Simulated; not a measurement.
# V_H (−1) in a 128-atom cell of AlH3 (Fd-3m), part 2 of 2

Aim: the structure, spin and electronic states of V_H in AlH3 (Fd-3m) with charge −1. The model is a cell of 128 host atoms with 1 H taken out.

Plane-wave PAW DFT, PBEsol and r2SCAN; relaxation and single points of a defect supercell at fixed charge in a uniform background.

So far: Starting point; Relaxing the atoms, PBEsol.

### 3. Single point

Level of this step: plane-wave PAW DFT, PBEsol; single point of a charged defect supercell on the structure relaxed with PBEsol.

The relaxed structure is kept and the sampling changed to a 2×2×2 shifted mesh. This run also reports how far each state near the gap is spread.

The sampling is now a 2×2×2 shifted mesh.

The input, qm1.point/input.yaml:

```yaml
crystal:
  checkpoint: "../qm1.relax.run"
  host: checkpoint
total_charge: -1
basis:
  ecutwfc: 420
  xc_grid: 2
hamiltonian:
  xc: pbesol
kpoints:
  mp_grid: { grid: [2, 2, 2], shift: [0.5, 0.5, 0.5] }
scf:
  occupations: { method: fermi_dirac, width: 0.01 }
  max_iter: 60
output:
  forces: true
  eigenvalues: true
  charged_corrections:
    epsilon: 3.61
    static_epsilon: 7.73
    defect_position: [0.347455, 0.347455, 0.652545]
  eigenstates: { localisation: true }
  populations: true
  band_densities: [{ bands: [v1, v1] }, { bands: [c1, c1] }]
  write_density: true
  write_potential: true
  volumetric_format: npy
checkpoint:
  read: "../qm1.relax.run"
  write: "../qm1.point.run"
  compress: false
  write_wavefunctions: false
  write_every: 100000
```

On the command line:

```sh
$ dft run input.yaml --threads 4 --pin off --max-ram 6594MiB --backend cpu --events-out ev --progress --plain --runs-dir out
```

Numbers of over 12 decimals in the logs are rounded to 6 here.

The program printed:

```text
[...]
crystal.checkpoint: the structure is that of <dir>, a `relax` run, at its step 7: its result, under pbesol at a charge of -1 e; 127 atoms read, 0 with a starting moment; crystal.structure_sha256 for this input is
[...]
Crystal: 127 atoms, lattice volume = 1468.243 Å³
Basis set: ecut = 420 eV, 28763 PW (Γ), exchange–correlation on 180×180×180 points (8 copies of the dense FFT grid, shifted against one another)
Bands: 223, of which v1, the nominal top of the filled ones, is band 96 counted from 1 (95 counted from 0)
Symmetry: 1 space group operations
[...]
k-points: 4 of 8 (time reversal used)
[...]
iter 1 solved again at ethr=3.91e-6 eV; its pass at ethr=3.10e-3 eV (dr2=7.51e-3 eV) is discarded
[...]
SCF iter   6: F=-18268.426730 eV  HF=-18268.426730 eV  |F-HF|=3.47e-8  |Δ(HF+E_count)|=   3.37e-7  Δρ=7.49e-7  dr2=2.05e-8  ethr=5.21e-11  ⟨swp⟩=18.8  Hψ=7325  notcnv=0
SCF 1 converged in 6 iterations: F = -18268.426730 eV  dr2 = 2.05e-8
[...]
WARN: The input density's exchange-correlation potential varies sharply where the density is thin. Do not read a vacuum level from v_tot or v_xc, or from such a field of the output density. [...]
SCF converged after 6 iterations
Free energy (F): -18268.426730 eV
[...]
Internal energy: -18268.426730 eV  (E = F + TS)
E sigma→0 (E₀):  -18268.426730 eV
Fermi energy:    1.988446 eV
[...]
--- Forces (eV/Å), atoms counted from 1 ---
  atom   1  Al    -0.00028998     0.00099220     0.00194789
  atom   2  Al     0.00112599    -0.00010075     0.00256067
  [... 10 atoms left out ...]
  atom  13  H      0.01855544     0.02068593    -0.02017260
  [... 1 atom left out ...]
  atom  15  H      0.01949088     0.01910597    -0.02105331
  [... 3 atoms left out ...]
  atom  19  Al    -0.05972128    -0.06055144     0.00722379
  atom  20  Al     0.06074149     0.05883661     0.00554222
  [... 1 atom left out ...]
  atom  22  H     -0.01913650    -0.00430257     0.01726571
  atom  23  H      0.01782979     0.00366190     0.01606597
  atom  24  H     -0.00479539    -0.01741567     0.01489294
  atom  25  H      0.00426813     0.01774302     0.01626786
  [... 3 atoms left out ...]
  atom  29  H     -0.02187772    -0.01844637    -0.02425945
  [... 1 atom left out ...]
  atom  31  H     -0.01840990    -0.02320227    -0.02542331
  [... 96 atoms left out ...]
  max |Σ_I F_I| component: 3.08e-6 eV/Å
--- Charged-cell corrections in eV (Makov–Payne, q = -1.000 e, ε = 3.610 of the electrons, 7.730 with the ions) ---
[...]
E_corr1          = +0.506821  (monopole, q²α_M/2εL)
  F Makov-Payne    = n/a  (the rows are of the electrons' constant alone; dft place-levels tells what screens the charge)
[...]
--- Band table (eV) ---
[...]
[... further k-points left out ...]
--- Löwdin populations: 127 sites ---
  site symbol       q [e]
     0     Al      2.3173
     1     Al      2.3174
  [... 10 atoms left out ...]
    12      H      1.2014
  [... 1 atom left out ...]
    14      H      1.2013
  [... 3 atoms left out ...]
    18     Al      2.6101
    19     Al      2.6098
  [... 1 atom left out ...]
    21      H      1.1830
    22      H      1.1831
    23      H      1.1831
    24      H      1.1831
  [... 3 atoms left out ...]
    28      H      1.2013
  [... 1 atom left out ...]
    30      H      1.2013
  [... 96 atoms left out ...]
  spilling = 0.013420 (of n_electrons = 192.000000)
--- Band densities, each state counted as filled ---
  window                                       electrons  max residual (eV)  cut levels
  bands: [v1, v1]                               2.000000             2.7e-9           0
  bands: [c1, c1]                               2.000000             3.5e-4           0
```

Run time: 83 s. Hardware: 4 threads of Arm Neoverse V2, shared host; peak memory 5.5 GiB.

Under PBEsol at a 2×2×2 shifted mesh the largest force component on this structure is 0.06 eV/Å.

From eigenstates.tsv, first k-point; energies on the run's zero. The participation number counts the atoms that a state is spread over, of 127; bands count from 0.

```
spin  band  energy (eV)  occupation  participation  largest share on  share
both    90       -1.127        2.00           75.8               H61   0.03
both    91       -1.045        2.00           51.5               H23   0.05
both    92       -0.962        2.00           37.2               H27   0.09
both    93       -0.390        2.00           72.8                H6   0.04
both    94       -0.236        2.00           74.1               H23   0.02
both    95        1.035        2.00           11.1              Al19   0.20
both    96        2.933        0.00           94.1               Al4   0.03
both    97        2.942        0.00           83.2              Al67   0.03
both    98        2.981        0.00           76.2              Al99   0.04
both    99        2.999        0.00           77.8              Al50   0.03
both   100        3.020        0.00           86.4              Al97   0.03
```

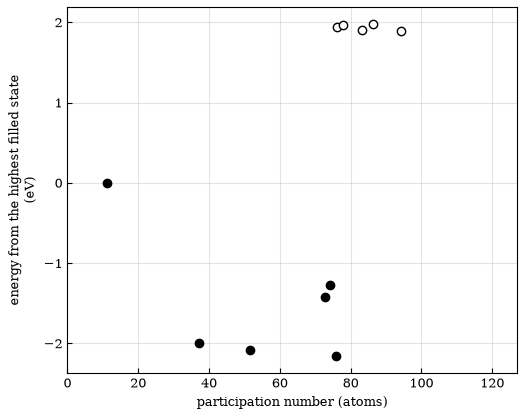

States next to the filling edge at the first k-point: energy against spread. Filled marks are occupied, open marks empty.

Under PBEsol at the first k-point of a 2×2×2 shifted mesh, the highest filled state is spread over 11 of 127 atoms, and the lowest empty one, 1.90 eV above it, is spread over 94 of 127 atoms.

Valence electrons by atom (Löwdin), nearest atoms first, with the excess over far atoms of the same element, which can also hold differences between inequivalent host sites (the log counts sites from 0):

```
atom  distance from the centre (Å)  electrons  excess
Al19                          1.44      2.610   0.289
Al20                          1.44      2.610   0.289
 H13                          2.31      1.201  -0.005
 H31                          2.31      1.201  -0.005
 H15                          2.31      1.201  -0.005
 H29                          2.31      1.201  -0.005
 H24                          2.61      1.183  -0.023
 H23                          2.61      1.183  -0.023
```

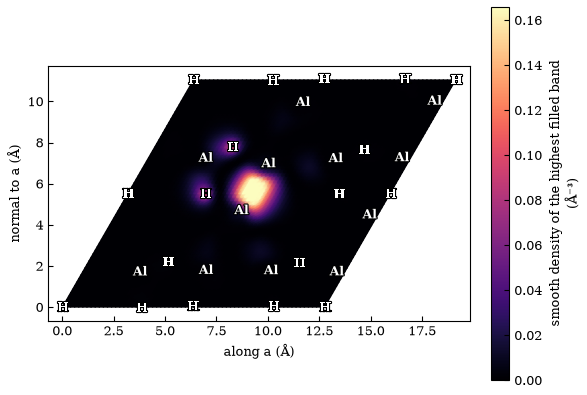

Smooth density of the highest filled band in the ac plane at fractional y = 0.348, through the centre, with atoms of Al and H within 0.45 Å of it.

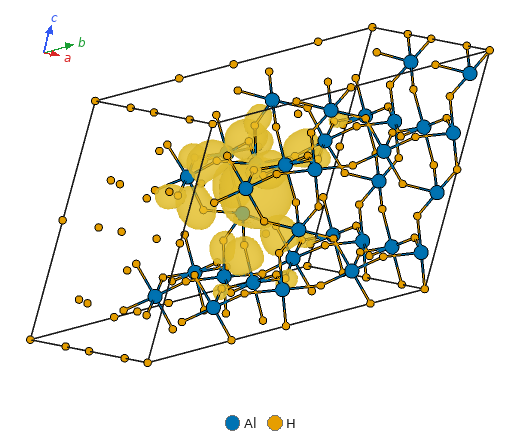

Surface of smooth density of the highest filled band = 0.0075 Å⁻³, which holds about 70 % of the integral of its size. Bonds to atoms that aren't drawn are left out.

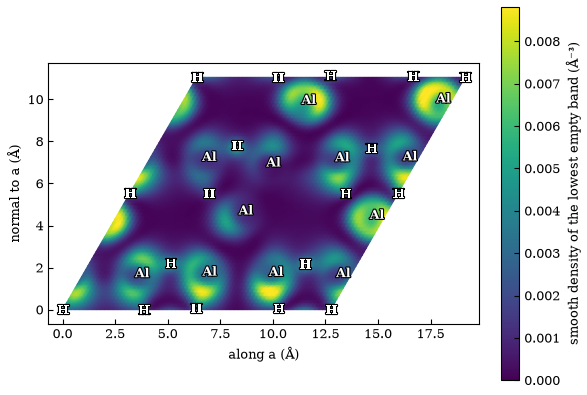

Smooth density of the lowest empty band in the ac plane at fractional y = 0.348, through the centre, with atoms of Al and H within 0.45 Å of it.

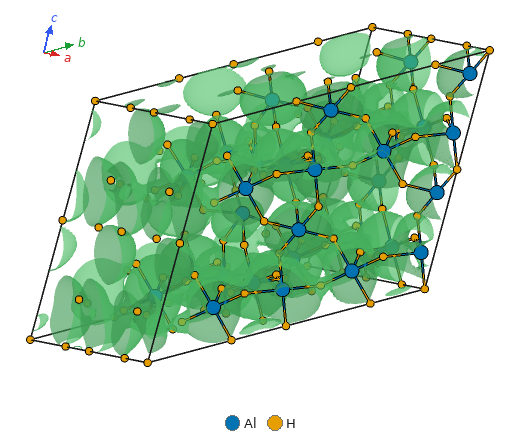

Surface of smooth density of the lowest empty band = 0.0018 Å⁻³, which holds about 70 % of the integral of its size. Bonds to atoms that aren't drawn are left out.

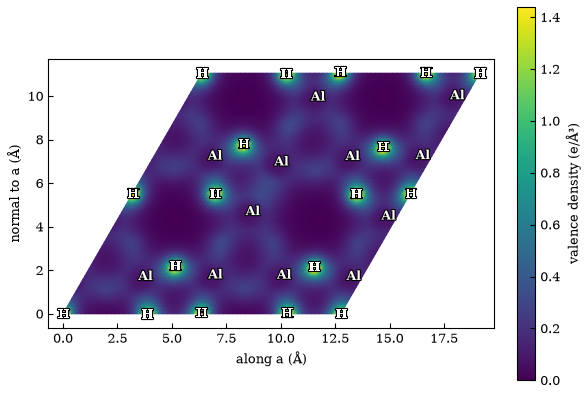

Valence density in the ac plane at fractional y = 0.348, through the centre, with atoms of Al and H within 0.45 Å of it. It is the smooth field of the valence electrons, not physical close to the nuclei.

### 4. Levels and charges at this geometry, r2SCAN

r2SCAN on the same structure is run to see how far the result rests on the functional, though not on the errors that semilocal functionals share; the sampling changes too, to the zone centre alone, so differences hold both changes. This run also reports how far each state near the gap is spread.

The sampling is now the zone centre alone.

qm1.r2scan/input.yaml, as its differences from qm1.point/input.yaml of step 3:

```diff
@@ -5,8 +5,8 @@
 basis:
-  ecutwfc: 420
+  ecutwfc: 500
   xc_grid: 2
 hamiltonian:
-  xc: pbesol
+  xc: r2scan
 kpoints:
-  mp_grid: { grid: [2, 2, 2], shift: [0.5, 0.5, 0.5] }
+  mp_grid: { grid: [1, 1, 1] }
 scf:
@@ -28,4 +28,3 @@
 checkpoint:
-  read: "../qm1.relax.run"
-  write: "../qm1.point.run"
+  write: "../qm1.r2scan.run"
   compress: false
```

The program printed:

```text
[...]
Crystal: 127 atoms, lattice volume = 1468.243 Å³
Basis set: ecut = 500 eV, 37309 PW (Γ), exchange–correlation on 192×192×192 points (8 copies of the dense FFT grid, shifted against one another)
Bands: 223, of which v1, the nominal top of the filled ones, is band 96 counted from 1 (95 counted from 0)
Symmetry: 1 space group operations
[...]
k-points: 1
[...]
SCF iter   1: F=—  HF=-18811.999452 eV  |F-HF|=—  |Δ(HF+E_count)|=         —  Δρ=3.77e-3  dr2=6.71e-1  dr2_τ=5.01e-1  ethr=1.77e-3  ⟨swp⟩=6.0  Hψ=1113  notcnv=0  defer=69
[...]
SCF iter   8: F=-18812.022528 eV  HF=-18812.022528 eV  |F-HF|=2.16e-9  |Δ(HF+E_count)|=   1.03e-7  Δρ=4.47e-7  dr2=3.93e-9  dr2_τ=5.30e-11  ethr=5.21e-11  ⟨swp⟩=27.0  Hψ=2388  notcnv=0
SCF 1 converged in 8 iterations: F = -18812.022528 eV  dr2 = 3.93e-9
[...]
SCF converged after 8 iterations
Free energy (F): -18812.022528 eV
[...]
[... 96 atoms left out ...]
  max |Σ_I F_I| component: 4.18e-4 eV/Å
[...]
E_corr1          = +0.506821  (monopole, q²α_M/2εL)
[...]
--- Band table (eV) ---
[...]
--- Löwdin populations: 127 sites ---
  site symbol       q [e]
     0     Al      2.1930
     1     Al      2.1931
  [... 10 atoms left out ...]
    12      H      1.2412
  [... 1 atom left out ...]
    14      H      1.2411
  [... 3 atoms left out ...]
    18     Al      2.5271
    19     Al      2.5271
  [... 1 atom left out ...]
    21      H      1.2238
    22      H      1.2239
    23      H      1.2239
    24      H      1.2239
  [... 3 atoms left out ...]
    28      H      1.2411
  [... 1 atom left out ...]
    30      H      1.2411
  [... 96 atoms left out ...]
  spilling = 0.013860 (of n_electrons = 192.000000)
--- Band densities, each state counted as filled ---
  window                                       electrons  max residual (eV)  cut levels
  bands: [v1, v1]                               2.000000             1.8e-9           0
  bands: [c1, c1]                               2.000000             1.1e-4           0
[key lines of the parts left out:]
Fermi energy:    2.108424 eV
```

Elapsed: 22 s, on 4 threads; peak memory 2.1 GiB; 86 s of CPU time.

Under r2SCAN at the zone centre alone the largest force component on this structure is 0.14 eV/Å, so it isn't at rest in these settings.

Under r2SCAN at the zone centre alone, the highest filled state is spread over 9 of 127 atoms, and the lowest empty one, 2.15 eV above it, is spread over 83 of 127 atoms.

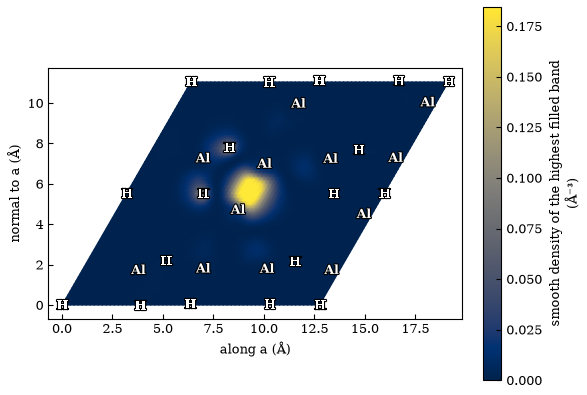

Smooth density of the highest filled band in the ac plane at fractional y = 0.348, through the centre, with atoms of Al and H within 0.45 Å of it.

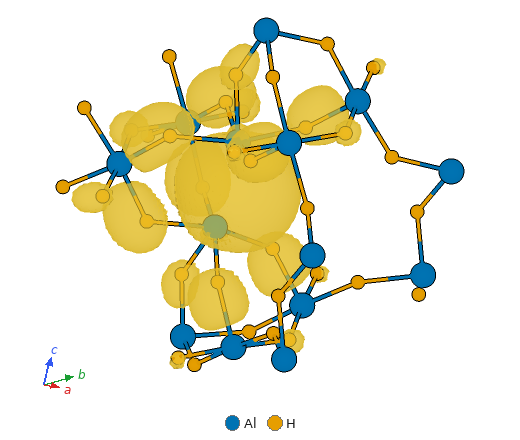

Surface of smooth density of the highest filled band = 0.0095 Å⁻³, which holds about 70 % of the integral of its size. Atoms within 5.5 Å of the centre are drawn. Bonds to atoms that aren't drawn are left out.

From the caveats of place-levels on the PBEsol run of this state at a 2×2×2 shifted mesh, each cut to its opening words:

- charge −1: how wide its charge is, is not read beside other atoms or cores, and a band state would take no correction

### 5. Summary of results

```yaml
charge: −1
total_moment: none, the run has no spin polarisation
energy_gained_in_the_first_finished_relaxation_of_this_state_as_set_up: 1.35 eV, from the randomly displaced start
largest_displacement_from_the_ideal_sites_pbesol: 0.29 Å
atoms_nearest_to_the_centre_pbesol: Al 1.44, Al 1.44, H 2.31, H 2.31, H 2.31, H 2.31 Å
correction_by_place_levels_image_charge_and_alignment_pbesol: 0.22 eV
highest_filled_state_at_the_first_k_point_pbesol_2x2x2_shifted_mesh: spread over 11 of 127 atoms
lowest_empty_state_at_the_first_k_point_pbesol_2x2x2_shifted_mesh: 1.90 eV above it, spread over 94 of 127 atoms
highest_filled_state_at_the_first_k_point_r2scan_zone_centre_alone: spread over 9 of 127 atoms
lowest_empty_state_at_the_first_k_point_r2scan_zone_centre_alone: 2.15 eV above it, spread over 83 of 127 atoms
```

At charge −1 the cell relaxes by 1.35 eV from its start (a figure that depends in part on that start) in its first finished relaxation; after the last one (PBEsol) atoms stand up to 0.29 Å from the ideal sites; at the first k-point (PBEsol, 2×2×2 shifted mesh) the highest filled state is spread over 11 of 127 atoms and the lowest empty one lies 1.90 eV above it. place-levels (PBEsol) holds charge −1 at 0 μB, and puts (0/−1) at 1.77 eV above the valence top, with a gap of 2.94 eV. The energy fell by 1.349 eV from the randomly displaced start; against the sites as typed, Al19 ends farthest off, by 0.29 Å. Limits (PBEsol results): PBEsol makes the gap too small and tends to spread out bound carriers.

[Logs are printed without paths, hosts, clocks, repeated set-up lines and the standing remarks that a program may print on its own settings, such as how far it seeks lower states.]

[Hosts, paths, dates, database ids (printed as entryN), source tags and the programs' standing remarks are cut or masked in the printed files.]

[A defect's name tells the site on which it was built; relaxed atoms can leave that site.]

[For some hosts the program warned that the k-mesh of the response run may be too coarse for force constants and the static dielectric constant; such warnings are not shown here.]
